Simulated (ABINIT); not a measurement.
# Electron bands of LiCNO

LiCNO (space group R3m, No. 160); a = 3.288 Å and c = 14.286 Å. The plot shows bands calculated in ABINIT with the PBEsol functional (a plane-wave cutoff of 1007 eV). Dots are the computed points. Zero is the top of the valence band.

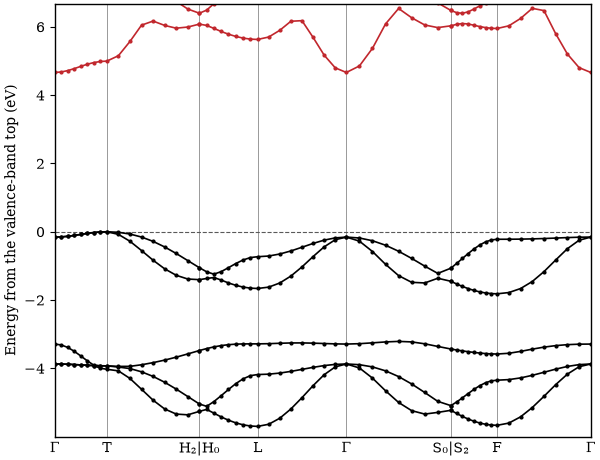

## Read from the plot

1. Where on the path is the highest filled state?
2. Where does the lowest empty state lie?
3. Is the gap on this path direct, and how large is it?

## Answers

1. At T.
2. At Γ.
3. Indirect, 4.66 eV; the smallest vertical gap is 4.82 eV.

PBEsol as a rule gives too small a gap, so the measured one is probably larger. The run says nothing on whether this crystal structure is the stable one.

Wall times in the study that this comes from, which may hold more runs than are used here (ABINIT, PBEsol, LiCNO, 4 atoms, cutoff 37 Ha), all on 4 MPI ranks of Intel Xeon Platinum 8375C at 2.90GHz (Ice Lake), shared host:

| run | k-mesh | wall time |
| --- | --- | --- |
| SCF | 8×8×8 | 91 s |
| bands | – | 27 s |

Each time is that of one step. Some steps read the files of earlier runs, which need not all be listed here.
